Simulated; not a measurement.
Single-point calculation of HgF

System: HgF (4 atoms in the cell).
Method: DFT PBE, scalar-relativistic, plane waves, PAW, no spin polarisation.

The structure derives from an entry of the Crystallography Open Database. Figures and captions count atoms from 1; the log counts them from 0 in places.

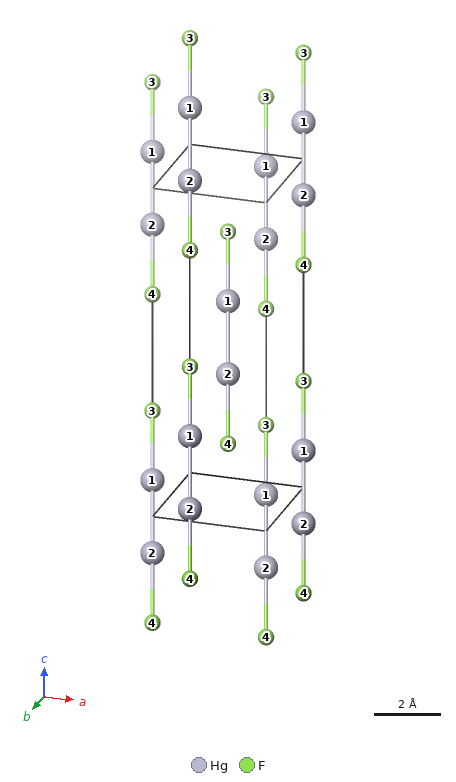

Figure 1. The input geometry (ball-and-stick view of the cell 2 times as large as that of the calculation, set on its symmetry axes, seen at an oblique angle; atoms are numbered from 1 in the order of the input). An atom can appear more than once, as a periodic image. Near neighbours in the periodic cell (some may lie outside the picture): Hg has 1 F at 2.31 Å and 1 Hg at 2.42 Å; F has 1 Hg at 2.31 Å.

The input:
```yaml
crystal:
  lattice:
    - [-1.8299998329, 1.8299998329, 5.4499995023]
    - [1.8299998329, -1.8299998329, 5.4499995023]
    - [1.8299998329, 1.8299998329, -5.4499995023]
  atoms:
    - { symbol: Hg, position: [0.111, 0.111, 0.0] }
    - { symbol: Hg, position: [0.889, 0.889, 0.0] }
    - { symbol: F, position: [0.323, 0.323, 0.0] }
    - { symbol: F, position: [0.677, 0.677, 0.0] }
basis:
  ecutwfc: 420
  ecutrho_ratio: 4
kpoints:
  mp_grid: { grid: [10, 10, 10] }
hamiltonian:
  xc: pbe
scf:
  occupations: { method: gaussian, width: 0.05 }
output:
  forces: true
  stress: true
  eigenvalues: true
```

Command:
```bash
dft run input.yaml --threads 4 --pin off --max-ram 8192MiB --backend cpu --events-out ev --progress --plain --runs-dir out
```

Log:
```
basis.fft_grid_basis auto: the FFT boxes are laid along the combinations [[1, 0, 1], [0, 1, 1], [0, 0, 1]] of the cell's own vectors, 3.660, 3.660 and 6.033 Å long. The dense box has 25×25×45 points. Along the cell's own vectors, as sized, it would have 45×45×45, 3.24 times as many. Of the 16 symmetry operations that the crystal satisfies within crystal.symmetry.tolerance (time reversal apart; of a slab, those that keep its plane) the dense box along the cell's own vectors carries 16, and the one as laid loses 12 of those. basis.fft_grid_basis: typed keeps the cell's own vectors: state it where this run's energies or levels are differenced outside the engine with another run's, or held beside a run that keeps those vectors.
Engine: dft, aarch64-unknown-linux-gnu
Pseudopotentials: kind: paw
Pseudopotential: Hg, paw, valence charge 20, recommended cutoff 420 eV (normal), Hg.paw
Pseudopotential: F, paw, valence charge 7, recommended cutoff 420 eV (normal), F.paw
Functional definition: PBE
  parameter kappa = 0.804
  parameter beta = 0.06672455060314922
  exchange = pbe_x(kappa = kappa, mu = beta*pi^2/3)
  correlation = pbe_c(beta = beta)
Crystal: 4 atoms, lattice volume = 73.006 Å³
Basis set: ecut = 420 eV, 1407 PW (Γ), FFT grids on a1+a3, a2+a3, a3, exchange–correlation on 50×50×90 points (8 copies of the dense FFT grid, shifted against one another)
Bands: 33, of which v1, the nominal top of the filled ones, is band 27 counted from 1 (26 counted from 0)
Symmetry: 16 space group operations
Space group: I4/mmm (ITA 139), of the structure as read, at distance tolerance 4.2e-5 Å
k-points: 102 of 1000
Non-local potential: Hg, projectors of the file, l = 0: 3, l = 1: 2, l = 2: 2, l = 3: 1
Non-local potential: F, projectors of the file, l = 0: 2, l = 1: 2, l = 2: 1
PAW form: soft (Blöchl's): semilocal exchange-correlation on the pseudo side does not see the compensation charge
PAW one-centre angular grid: Hg, 590 points (default); XC on 64 Gauss nodes
PAW one-centre angular grid: F, 110 points (default); XC on 64 Gauss nodes
Initial density: superposition of atomic densities (neutral atoms: chi_scale 0, normalization atom), corrected by the library's trained network
Initial wavefunctions: pseudopotential atomic-orbital guess
Functional: x = pbe(κ = 0.804, μ = 0.2195149727645171), c = pbe(β = 0.06672455060314922)
SCF iter   1: F=—  HF=-29242.584717 eV  |F-HF|=—  |Δ(HF+E_count)|=         —  Δρ=3.09e-3  dr2=4.14e-3  ethr=1.77e-3  ⟨swp⟩=5.9  Hψ=13123  notcnv=0  defer=10
preconditioner: auto → Resta (q_TF=auto, 2.595 Å⁻¹)  ε∞=5.0  [insulator: Δε(μ)=1.382 eV  Ē_g=13.316 eV  σ=0.050 eV  W_gap=1.00  n_scr=24 (ndim 8)  ℏωp=26.8 eV  f_vac=0.097  D(μ)=0.00/eV (n_scr^D=0)  ε∞_Penn≈5.0]
SCF iter   2: F=—  HF=-29242.587023 eV  |F-HF|=—  |Δ(HF+E_count)|=   2.31e-3  Δρ=1.31e-3  dr2=8.64e-4  ethr=7.67e-6  ⟨swp⟩=2.7  Hψ=6441  notcnv=0  defer=36
SCF iter   3: F=—  HF=-29242.587003 eV  |F-HF|=—  |Δ(HF+E_count)|=   1.97e-5  Δρ=4.67e-4  dr2=1.50e-4  ethr=1.60e-6  ⟨swp⟩=2.0  Hψ=4928  notcnv=0
automatic band count: iteration 3 solves 32 bands in place of 33: the levels show a gap, and the empty bands left out lie too high to hold charge; the band table lists the bands solved (type scf.n_extra_bands for more)
SCF iter   4: F=—  HF=-29242.586997 eV  |F-HF|=—  |Δ(HF+E_count)|=   6.47e-6  Δρ=1.68e-4  dr2=1.85e-5  ethr=2.78e-7  ⟨swp⟩=2.1  Hψ=4511  notcnv=0
SCF iter   5: F=—  HF=-29242.586942 eV  |F-HF|=—  |Δ(HF+E_count)|=   5.42e-5  Δρ=8.34e-5  dr2=4.95e-6  ethr=3.43e-8  ⟨swp⟩=2.0  Hψ=5152  notcnv=0
SCF iter   6: F=—  HF=-29242.586943 eV  |F-HF|=—  |Δ(HF+E_count)|=   2.12e-7  Δρ=2.11e-5  dr2=3.45e-7  ethr=9.16e-9  ⟨swp⟩=2.1  Hψ=4331  notcnv=0
SCF iter   7: F=-29242.586943 eV  HF=-29242.586943 eV  |F-HF|=1.40e-9  |Δ(HF+E_count)|=   2.60e-7  Δρ=6.62e-6  dr2=2.67e-8  ethr=1.85e-10  ⟨swp⟩=6.4  Hψ=12922  notcnv=0
SCF 1 converged in 7 iterations: F = -29242.586943 eV  dr2 = 2.67e-8
  greatest PAW one-centre occupation: 1.000 electrons in one spin orbital (limit 2), on the Hg atom at site 1 (counted from 0), in its partial waves of l = 0
```

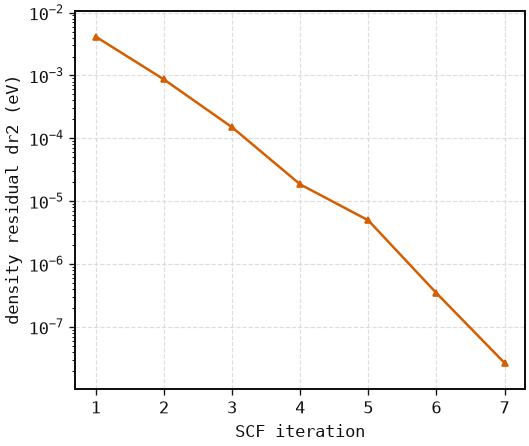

Figure 2. Convergence of the self-consistent field: density residual dr2 against the SCF iteration. The residual falls at every step.

```
SCF converged after 7 iterations
Free energy (F): -29242.586943 eV
Harris-Foulkes:  -29242.586943 eV  (|F-HF|=1.40e-9)
Internal energy: -29242.586943 eV  (E = F + TS)
E sigma→0 (E₀):  -29242.586943 eV
Fermi energy:    8.609041 eV
--- Per-component energies (eV) ---
  E_band       = -963.028323
  E_kinetic    = 1618.624056
  E_local      = -6826.881737  (includes V_loc(G=0)·N_el)
  E_nonlocal   = 295.080106
  E_hartree    = 2846.400950
  E_xc         = -598.708544
  E_vxc        = -726.675207  (∫ρ·V_xc dr)
  E_paw        = -20290.658915  (= ΣΔE_a)
  E_vpaw       = -1015.988403  (= ΣTr[D̂ρ^β])
  E_aug_tail   = 0.006057  (compensation charges beyond the density's cutoff)
  E_ewald      = -6286.448914
  E_smearing   = -0.000000  (= −TS)
  E_closure    = -0.000000  (closes the sum)
  Σ components = -29242.586943   (vs F -29242.586943, Δ=0.00e0)
--- Forces (eV/Å), atoms counted from 1 ---
  atom   1  Hg    -0.00000000     0.00000000     2.55380591
  atom   2  Hg    -0.00000000     0.00000000    -2.55380591
  atom   3  F      0.00000000    -0.00000000    -0.66753812
  atom   4  F      0.00000000     0.00000000     0.66753812
  max |Σ_I F_I| component: 2.22e-16 eV/Å
--- Stress (GPa, compression-positive) ---
        2.216397       0.000000       0.000000
        0.000000       2.216397      -0.000000
       -0.000000      -0.000000       7.449713
  P = ⅓ Tr σ = 3.9608 GPa (39.608 kbar)
--- Band table (eV; the first three rows and the last of 102) ---
  k-point 0: bands = ["-104.6496", "-104.6314", "-53.3997", "-53.1013", "-53.0738", "-53.0738", "-53.0459", "-53.0459", "-13.1611", "-12.8585", "1.1805", "2.7394", "2.7394", "3.0691", "3.3533", "3.6429", "3.6504", "3.6504", "3.9294", "4.2694", "4.2985", "4.6194", "5.6408", "5.9343", "5.9343", "5.9419", "5.9419", "11.4264", "13.9772", "17.8426", "17.8426", "20.5529"]
  k-point 1: bands = ["-104.6496", "-104.6314", "-53.3997", "-53.1013", "-53.0741", "-53.0741", "-53.0461", "-53.0461", "-13.1399", "-12.8651", "1.1980", "2.6810", "2.7138", "3.1236", "3.3177", "3.5051", "3.5217", "3.6866", "3.9855", "4.2731", "4.3232", "4.6439", "5.3020", "5.9324", "5.9433", "6.1159", "6.5912", "11.5731", "14.1553", "16.8947", "16.9565", "19.3881"]
  k-point 2: bands = ["-104.6495", "-104.6314", "-53.3995", "-53.1014", "-53.0748", "-53.0747", "-53.0468", "-53.0467", "-13.0860", "-12.8844", "1.2410", "2.5206", "2.6587", "3.2443", "3.2446", "3.2715", "3.4137", "3.7725", "4.0243", "4.2425", "4.4209", "4.6539", "5.3599", "5.9107", "5.9246", "6.4965", "7.2597", "11.9441", "14.4791", "15.4583", "15.8671", "18.1610"]
  k-point 101: bands = ["-104.6496", "-104.6314", "-53.3989", "-53.1022", "-53.0741", "-53.0741", "-53.0457", "-53.0457", "-13.1483", "-12.8670", "1.3803", "2.4655", "2.4655", "2.9976", "3.0726", "3.4308", "3.6817", "3.7051", "3.8884", "4.3014", "4.3014", "5.4776", "5.4776", "5.8902", "5.9734", "5.9734", "7.0709", "9.2879", "16.0157", "17.9808", "17.9808", "20.1799"]
```

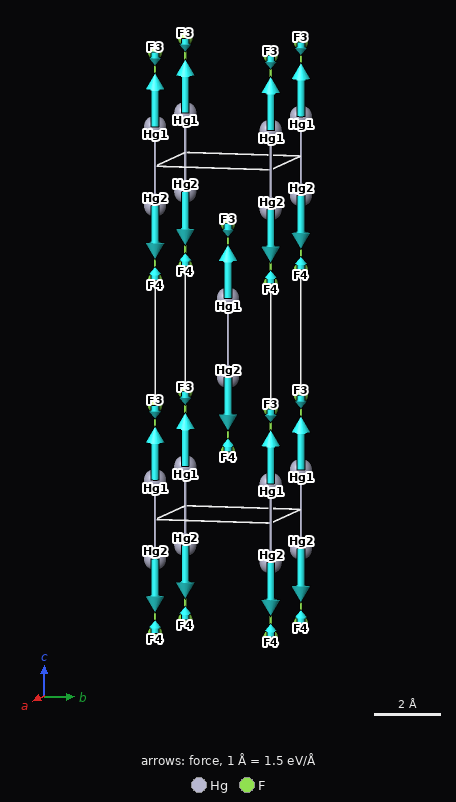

Figure 3. Forces on the atoms as teal arrows (ball-and-stick view of the cell 2 times as large as that of the calculation, set on its symmetry axes, seen slightly off an axis; atoms are numbered from 1 in the order of the input). The largest act on Hg1, Hg2 (2.55 eV/Å). The geometry is not a stationary point of this energy.

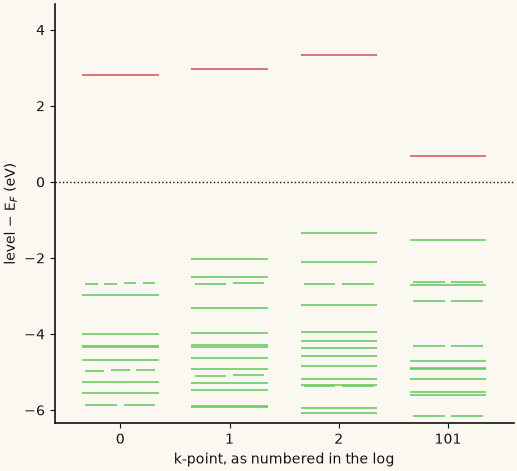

Figure 4. Kohn–Sham levels near the Fermi level (dotted) at the few k-points that the log prints; levels within 0.02 eV of each other stand side by side. Among these points the highest filled and lowest empty levels are 2.03 eV apart; the gap on the full mesh, 1.36 eV, has an edge at a point that isn't printed.

Summary:

| quantity | value |
| --- | --- |
| outcome | converged |
| space group (tolerance 0.01 Å) | I4/mmm (139) |
| electrons treated | 54 |
| free energy | −29242.5869 eV |
| Fermi energy | 8.609 eV |
| gap on the k-point mesh | 1.36 eV |
| pressure | 3.96 GPa |
| largest force (length of the vector) | 2.554 eV/Å |
| hardware | 4 threads of Arm Neoverse V2, 24 GiB of memory available, shared host |
| wall time | 2.4 s (CPU time 8.9 s) |
| peak memory | 0.47 GiB |

Remarks:

Spin–orbit coupling is left out, which matters for Hg.
